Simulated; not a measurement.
# Angle-resolved view of monolayer CaHI, part 2 of 4

How far below the vacuum do the levels of monolayer CaHI lie, and where along the normal do they sit?

DFT, PBEsol, plane-wave PAW, default files, scalar-relativistic (the session's first sound run).

So far, ionisation potential, upper face (eV): step 3 (relaxation) 6.44.

### 4. Bands by layer

The main run: bands along the zone's path, the projected DOS and the planar potential.

The input, input.yaml:

```yaml
crystal:
  lattice:
    - [3.9178662575, 0.0, 0.0]
    - [0.0, 3.9178662575, 0.0]
    - [0.0, 0.0, 20.81165]
  atoms:
    - { symbol: I, position: [0.5, 0.0, 0.6315137846] }
    - { symbol: Ca, position: [0.0, 0.5, 0.5568019198] }
    - { symbol: H, position: [0.5, 0.5, 0.5] }
    - { symbol: H, position: [0.0, 0.0, 0.5] }
    - { symbol: Ca, position: [0.5, 0.0, 0.4431980802] }
    - { symbol: I, position: [0.0, 0.5, 0.3684862154] }
kpoints:
  mp_grid: { grid: [8, 8, 1] }
scf:
  occupations: { method: fermi_dirac, width: 0.02 }
  n_extra_bands: 8
hamiltonian:
  xc: pbesol
  pseudopotentials: { kind: paw }
output:
  forces: true
  write_potential: true
  volumetric_format: []
  efg: { contact_densities: true }
  dos:
    projected: true
    de: 0.05
    e_range: [-30, 12]
    method: { smearing: { sigma: 0.12, scheme: gaussian } }
  eigenstates:
    kpoints:
      - [0.5, 0.5, 0.0]
      - [0.475, 0.475, 0.0]
      - [0.45, 0.45, 0.0]
      - [0.425, 0.425, 0.0]
      - [0.4, 0.4, 0.0]
      - [0.375, 0.375, 0.0]
      # [... 40 more points ...]
      - [0.5, 0.42857143, 0.0]
      - [0.5, 0.46428571, 0.0]
    e_range: [-8.0, 6.0]
    unfold:
      supercell_matrix: [[1, 0, 0], [0, 1, 0], [0, 0, 1]]
      layers:
        axis: 3
        edges: [0.168175, 0.447372, 0.465631, 0.534369, 0.552628, 0.831825]
```

Launch:

```console
$ dft run input.yaml --threads 2 --pin off --max-ram 4096MiB --backend cpu --events-out ev --progress --plain --runs-dir out
```

Numbers of over 12 decimals in the logs are rounded to 6 here.

Log:

```text
[...]
I: output.efg is read without spin–orbit coupling, which moves field gradients at and beside such atoms by some per cent and up to a factor of two; PAW files take it under magnetization.noncollinear and magnetization.spin_orbit
[...]
Crystal: 6 atoms, lattice volume = 319.452 Å³
Basis set: ecut = 420 eV, 6285 PW (Γ), exchange–correlation on 54×54×288 points (8 copies of the dense FFT grid, shifted against one another)
Bands: 36, of which v1, the nominal top of the filled ones, is band 28 counted from 1 (27 counted from 0)
Symmetry: 16 space group operations
[...]
k-points: 15 of 64
[...]
SCF iter   1: F=—  HF=-18490.193605 eV  |F-HF|=—  |Δ(HF+E_count)|=         —  Δρ=3.01e-3  dr2=2.96e-2  ethr=1.77e-3  ⟨swp⟩=18.6  Hψ=4263  notcnv=0
[...]
SCF iter   7: F=-18490.188998 eV  HF=-18490.188998 eV  |F-HF|=8.18e-9  |Δ(HF+E_count)|=   1.90e-7  Δρ=9.33e-7  dr2=3.29e-9  ethr=1.79e-10  ⟨swp⟩=19.4  Hψ=4329  notcnv=0
SCF 1 converged in 7 iterations: F = -18490.188998 eV  dr2 = 3.29e-9
[...]
NSCF: frozen V_eff on 48 k-points
WARN: The input density's exchange-correlation potential varies sharply where the density is thin. Do not read a vacuum level from v_tot or v_xc, or from such a field of the output density. On a cell that repeats whose density bears no net charge and no dipole along the vacuum's axis use v_es (v_loc + v_h of the components); under efield.dipole_correction with no amplitude use v_es + v_field, which holds any external [...]
SCF converged after 7 iterations
Free energy (F): -18490.188998 eV
[...]
Internal energy: -18490.188998 eV  (E = F + TS)
E sigma→0 (E₀):  -18490.188998 eV
Fermi energy:    0.548305 eV
[...]
--- Forces (eV/Å), atoms counted from 1 ---
  atom   1  I      0.00000000     0.00000000     0.08963045
  atom   2  Ca     0.00000000     0.00000000     0.04151231
  atom   3  H      0.00000000     0.00000000     0.00000000
  atom   4  H      0.00000000     0.00000000     0.00000000
  atom   5  Ca     0.00000000     0.00000000    -0.04151231
  atom   6  I     -0.00000000     0.00000000    -0.08963045
  max |Σ_I F_I| component: 0.00e0 eV/Å
--- PAW observables at the nuclei: V_zz in 10²¹ V/m², potentials from the cell's mean, atoms counted from 1 ---
  atom   1  I  V_zz =    -0.839316   η = 0.0000   by run symmetry: allowed
            electrostatic potential = -8879.950395 V   contact ρ = 1601673.561598 e/Å³
  atom   2  Ca V_zz =    +1.399571   η = 0.0000   by run symmetry: allowed
            electrostatic potential = -2206.397149 V   contact ρ = 41138.084650 e/Å³
  atom   3  H  V_zz =    -0.065799   η = 0.0000   by run symmetry: allowed
            electrostatic potential = -35.845221 V   contact ρ = 2.761589 e/Å³
  atom   4  H  V_zz =    -0.065799   η = 0.0000   by run symmetry: allowed
            electrostatic potential = -35.845221 V   contact ρ = 2.761589 e/Å³
  atom   5  Ca V_zz =    +1.399571   η = 0.0000   by run symmetry: allowed
            electrostatic potential = -2206.397149 V   contact ρ = 41138.084650 e/Å³
  atom   6  I  V_zz =    -0.839316   η = 0.0000   by run symmetry: allowed
            electrostatic potential = -8879.950395 V   contact ρ = 1601673.561598 e/Å³
--- Band table (eV; the first three rows and the last of 15) ---
  k-point 0: bands = [... 24 lower, -1.5221, -1.5221, -1.4931, -1.4931, 2.3995, 3.0200, 3.6423, 3.6423, ... 4 higher]
  k-point 1: bands = [... 24 lower, -1.7520, -1.4996, -1.4658, -1.4632, 2.6610, 2.9427, 3.4150, 3.4915, ... 4 higher]
  k-point 2: bands = [... 24 lower, -1.9997, -1.4979, -1.4437, -1.4038, 2.7926, 2.9493, 3.3054, 3.6358, ... 4 higher]
  k-point 14: bands = [... 24 lower, -2.6374, -2.6374, -2.4270, -2.4270, 2.5645, 2.5645, 4.0230, 4.0230, ... 4 higher]
```

The job ended after 19 s (2 threads of Arm Neoverse V2, shared host; peak memory 0.69 GiB).

Numbers from this step:

```yaml
free_energy: -18490.1890 eV
fermi_energy: 0.5483 eV
zero_of_energy: valence-band maximum
share_of_occupied_states_in_no_projected_shell: 0.0192 of the occupied states in the window
ionisation_potential_upper_face: 6.444 eV
ionisation_potential_lower_face: 6.444 eV
```

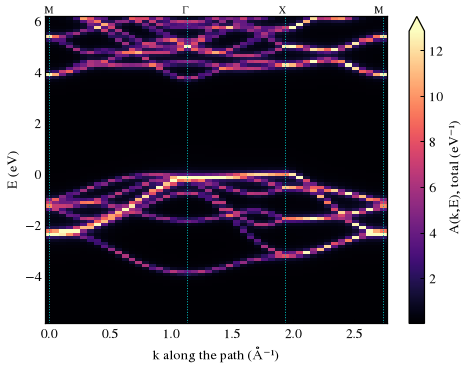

A(k,E), total over k along the path and E. Zero: valence-band maximum.

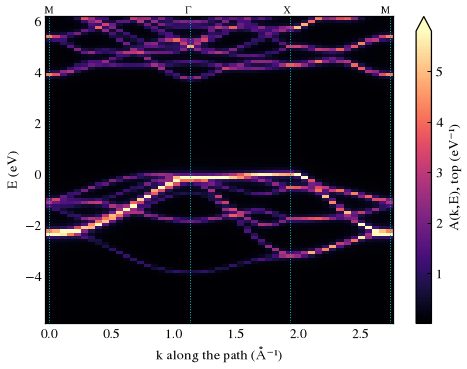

A(k,E), top over k along the path and E. Zero: valence-band maximum.

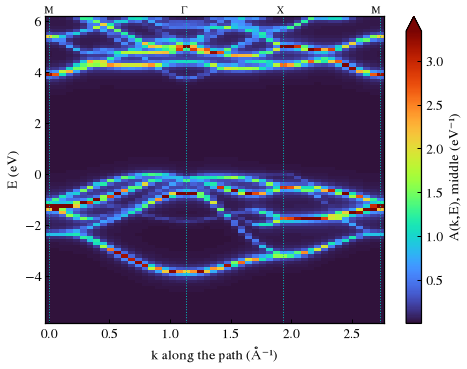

A(k,E), middle over k along the path and E. Zero: valence-band maximum.

Peaks of A(k,E) at the labelled points: for each region the eleven nearest the zero at most, each over 6 % of that point's highest, and the highest may be left out; weight and spread sum the levels within three half widths or 0.3 eV, so near peaks share levels. Peaks of the spectral function, the first 40 of 63 rows:

```csv
point,weight on,E (eV),A (1/eV),weight near the peak,rms spread of levels (eV)
M,total,-2.31,18.18,4,0.032
M,total,-1.29,13.35,4,0.105
M,total,-1.09,13.38,4,0.105
M,total,3.91,12.69,2,0
M,total,5.37,12.65,2,0
M,top,-2.31,8.564,1.869,0.032
M,top,-1.29,1.618,1.079,0.082
M,top,-1.09,5.621,1.079,0.082
M,top,3.91,4.29,0.676,0
M,top,5.37,4.434,0.701,0
M,middle,-2.35,0.921,0.151,0.019
M,middle,-1.29,8.846,1.516,0.056
M,middle,-1.09,1.229,1.516,0.056
M,middle,3.91,3.198,0.505,0
M,middle,5.37,2.165,0.343,0
Γ,total,-3.89,6.201,1,0
Γ,total,-1.83,6.242,1,0
Γ,total,-0.75,6.609,1,0
Γ,total,-0.17,25.06,5,0.038
Γ,total,3.75,6.27,1,0
Γ,total,4.37,6.397,1,0
Γ,total,4.99,17.39,4,0.092
Γ,total,5.21,7.436,4,0.092
Γ,total,5.81,6.891,2,0.086
Γ,total,5.97,6.904,2,0.086
Γ,top,-3.89,1.035,0.166,0
Γ,top,-1.83,2.803,0.45,0
Γ,top,-0.75,0.729,0.096,0
Γ,top,-0.17,12.06,2.329,0.036
Γ,top,3.75,2.314,0.37,0
Γ,top,4.37,1.957,0.306,0
Γ,top,5.01,4.813,1.277,0.096
Γ,top,5.21,3.153,1.277,0.096
Γ,top,5.81,2.088,0.616,0.086
Γ,top,5.97,2.171,0.616,0.086
Γ,middle,-3.89,3.196,0.516,0
Γ,middle,-0.75,4.101,0.644,0
Γ,middle,-0.25,1.573,0.261,0.025
Γ,middle,3.75,0.449,0.069,0
Γ,middle,4.37,1.443,0.225,0
```

The DOS has structure finer than the step of the table below, so its rows give means over 2 eV, whole bins alone (the curve runs from -21.9 to 5.62 eV). Peaks (eV: height): total -19.9: 41.8, -11.1: 8.04, -1.5: 8.65, 4.3: 9.59; I 5p -1.5: 6.96, -0.6: 5.57, -0.1: 5.57; I 5s -11.1: 7.75; H 1s -3.2: 0.830, -1.8: 1.28, -0.8: 2.41; Ca 4s -11.3: 0.397, -3.2: 0.648, -2.8: 0.482, 4.1: 0.851.

* holds the states left over by the projection beside any projected weight of its own. The DOS by E, zero at the valence-band maximum; means over each step; values in states/eV/cell:

```csv
E (eV),total,I 5p,I 5s,H 1s,Ca 4s,Ca 4p/3d*,Ca 3p
-20,6.00,0.0175,0.00571,0.0309,0.00803,0,5.94
-18,0,0,0,0,0,0,0
-16,0,0,0,0,0,0,0
-14,0,0,0,0,0,0,0
-12,1.45,0.00516,1.35,6.7e-4,0.0842,0.00918,0
-10,0.553,0.00264,0.542,2.1e-4,0.00561,0.00271,0
-8,0,0,0,0,0,0,0
-6,0,0,0,0,0,0,0
-4,0.723,0.242,0.0211,0.261,0.180,0.0190,0
-2,3.99,2.97,0.0162,0.688,0.150,0.167,0
0,3.29,2.42,0.00566,0.675,0.0202,0.170,0
2,0,0,0,0,0,0,0
4,3.13,0.0751,0.00846,0.0119,0.277,2.76,0
```

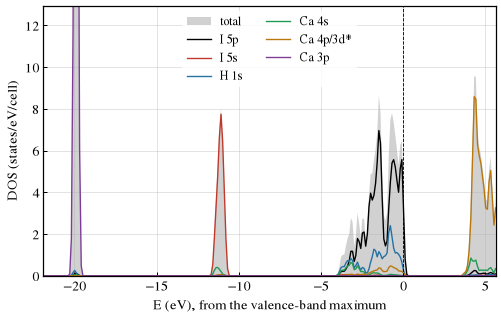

DOS, plotted against E. The peaks of deep states run off the scale.

Simulated valence spectra by photon energy, shown to 13 eV, since a deeper line would dwarf them at some energies; the 100 % can be that line's tail at the edge; this run's widths, added to any smearing of the DOS itself: Gaussian 0.1 eV, Lorentzian 0.05 eV plus 0.08 an eV of depth. The intensity by binding energy, zero at the valence-band maximum; values in % of the maximum within 13 eV:

```csv
binding energy (eV),21.2 eV,40.8 eV,600 eV,1486.7 eV,5950 eV
0,63.6,65.3,66.3,66.4,66.2
2,59.2,59.9,60.2,60.1,60.0
4,3.95,3.76,4.43,3.91,4.04
6,0.367,0.608,1.79,1.25,1.30
8,0.153,0.641,2.89,2.11,2.59
10,-,2.51,13.1,11.4,16.9
12,-,3.80,20.1,17.4,25.8
```

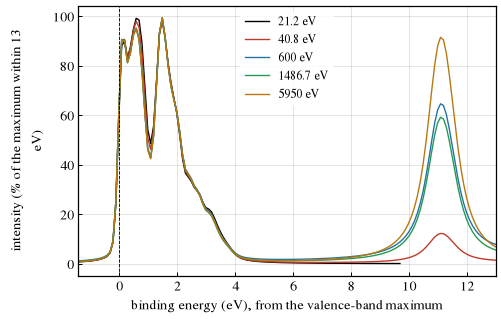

Intensity, plotted against binding energy.

Maxima picked by a test of local sharpness, so broad peaks and shoulders can be missing; peaks within 0.45 eV of a curve's cut are left out. Valence peaks, by row:

```csv
photon energy (eV),binding energy (eV),height (% of the maximum within 13 eV),main shell,its share (%)
21.2,1.457,99.03,I 5p,89.12
21.2,0.6068,100,I 5p,84.3
21.2,0.1568,92.09,I 5p,90.1
40.8,19.91,38.91,Ca 3p,98.81
40.8,11.11,12.29,I 5s,93.82
40.8,1.457,100,I 5p,93.48
40.8,0.6068,98.48,I 5p,90.68
40.8,0.1068,93.69,I 5p,95.06
600,19.91,237.1,Ca 3p,99.74
600,11.11,64.87,I 5s,95.63
600,1.457,100,I 5p,97.32
600,0.6068,95.35,I 5p,97.49
600,0.1068,94.01,I 5p,98.62
1487,19.91,98.26,Ca 3p,99.4
1487,11.11,59.42,I 5s,97.45
1487,1.457,100,I 5p,98.26
1487,0.6068,95.21,I 5p,98.59
1487,0.1068,94.26,I 5p,99.31
5950,19.91,22.01,Ca 3p,96.54
5950,11.11,91.84,I 5s,99.12
5950,1.457,100,I 5p,98.16
5950,0.6068,94.98,I 5p,98.72
5950,0.1068,93.97,I 5p,99.5
```

From the valence-band maximum. Planar mean, electrostatic potential against z:

```csv
z (Å),"planar mean, electrostatic potential (eV)"
0,6.44
1,6.44
2,6.44
3,6.44
4,6.44
5,6.42
6,6.06
7,0.816
8,-1.61
9,-4.82
10,0.282
11,-0.892
12,-3.85
13,-0.760
14,2.33
15,6.23
16,6.43
17,6.44
18,6.44
19,6.44
20,6.44
```

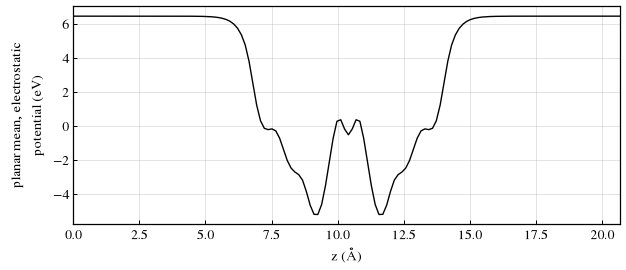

Planar mean, electrostatic potential against z.

Sums over each group's atoms; left-over states aren't shared out by site. Site centres, by row:

```csv
group,element,shell,occupied states,centre of occupied part (eV),centre up to the window's top (eV)
layer 1,I,5s,1.938,-10.96,-10.8
layer 1,I,5p,5.652,-1.354,-1.236
layer 2,Ca,4s,0.4482,-4.799,-0.5282
layer 2,Ca,3p,5.936,-19.9,-19.9
layer 3,H,1s,3.311,-1.897,-1.792
other layers,Ca,4s,0.4482,-4.799,-0.5282
other layers,Ca,3p,5.936,-19.9,-19.9
other layers,I,5s,1.938,-10.96,-10.8
other layers,I,5p,5.652,-1.354,-1.236
```

Window up to 5.6 eV. Shell moments, by row:

```csv
element,shell,occupied states an atom,centre of occupied part (eV),rms width of occupied part (eV),centre up to the window's top (eV),rms width up to the window's top (eV)
I,5s,1.938,-10.96,1.379,-10.8,2.077
I,5p,5.652,-1.354,1.41,-1.236,1.631
Ca,4s,0.4482,-4.799,4.027,-0.5282,5.555
Ca,3p,5.936,-19.9,0.1084,-19.9,0.1084
Ca,4p/3d*,0.3679,-1.55,1.941,4.214,1.891
H,1s,1.655,-1.897,2.716,-1.792,2.822
```

The spectra weight each projected shell by its atomic cross section (Dirac–Hartree–Slater) and angular factor, for linear light with the analyser at 10° from the polarisation. Broadening, on top of any smearing of the DOS itself: a Gaussian of 0.1 eV and a Lorentzian of 0.05 eV plus 0.08 times the binding energy (full widths), Fermi edge at 300 K. Each atom is damped by exp[−depth/(λ cos θ)], θ = 75° from the normal, λ from the universal curve. Curves are cut 10 eV under the photon energy, above any shell that the free atom's threshold puts out of reach, or at the lower edge of the window: 9.7 eV at 21.2 eV, 21.9 eV at 40.8 eV, 21.9 eV at 600 eV, 21.9 eV at 1486.7 eV and 21.9 eV at 5950 eV. A star in tables and legends marks shells that hold the states left over by the projection (1.9 % of the filled ones), a stand-in for orbitals that the files don't project on. Dipole terms alone, which is rough above 3 keV; no background, satellites or final-state effects.

Share of each shell in the spectrum's area (%), by photon energy:

```csv
shell,21.2 eV,40.8 eV,600 eV,1486.7 eV,5950 eV
I 5s,0.0,5.8,11.5,17.7,36.8
I 5p,84.2,58.9,22.6,37.4,49.6
Ca 3p,0.0,28.8,65.2,44.2,12.7
H 1s,15.6,5.9,0.1,0.0,0.0
```

Cross sections used, in Mb an electron:

```csv
shell,21.2 eV,40.8 eV,600 eV,1486.7 eV,5950 eV
I 5s,-,0.050,0.0044,9.6e-4,7.1e-5
I 5p,1.9,0.19,0.0033,7.5e-4,3.8e-5
Ca 3p,-,0.31,0.012,0.0011,1.5e-5
H 1s,1.9,0.29,6.2e-5,3.0e-6,2.7e-8
```

Regions along c: top from 11.5 to 17.3 Å, middle from 9.7 to 11.1 Å. The top region's edge passes close to a layer, so the weights are only a guide.

States with weight above 0.08 nearest the zero at M of the zone, within the window kept, -3.9 to 6.1 eV (levels that the program groups as degenerate share a row):

```csv
E (eV),"weight, total","weight, top","weight, middle"
-2.35,2.00,0.90,0.14
-2.29,2.00,0.97,0.01
-1.29,2.00,0.20,1.40
-1.08,2.00,0.88,0.12
3.91,2.00,0.68,0.51
5.37,2.00,0.70,0.34
```

States with weight above 0.08 nearest the zero at Γ of the zone, within the window kept, -3.9 to 6.1 eV (levels that the program groups as degenerate share a row):

```csv
E (eV),"weight, total","weight, top","weight, middle"
-3.88,1.00,0.17,0.52
-1.83,1.00,0.45,0.04
-0.74,1.00,0.10,0.64
-0.25,1.00,0.37,0.24
-0.18,2.00,0.98,0.01
-0.15,2.00,0.98,0.01
3.74,1.00,0.37,0.07
4.37,1.00,0.31,0.23
4.99,2.00,0.36,0.96
5.03,1.00,0.47,0.03
```

States with weight above 0.08 nearest the zero at X of the zone, within the window kept, -3.9 to 6.1 eV (levels that the program groups as degenerate share a row):

```csv
E (eV),"weight, total","weight, top","weight, middle"
-3.19,2.00,0.74,0.40
-1.78,2.00,0.62,0.60
-0.54,2.00,0.69,0.52
0.00,2.00,0.97,0.02
4.29,2.00,0.62,0.43
5.02,2.00,0.51,0.60
5.70,2.00,0.78,0.20
```

The largest force component on a free atom is 0.090 eV/Å. The relaxation held a dispersion term that this run leaves out, so the two needn't agree; the term doesn't enter the levels.

(Part 2 of 4 ends here.)

[Logs are printed without paths, hosts, clocks, repeated set-up lines and the standing remarks that a program may print on its own settings, such as how far it seeks lower states.]

[Hosts, paths, dates, database ids (printed as entryN), source tags and the programs' standing remarks are cut or masked in the printed files.]

[Maps of the electrostatic potential energy from the program leave out the sawtooth potential of an applied field or a dipole correction, so their vacuum need not be flat; work functions include it.]
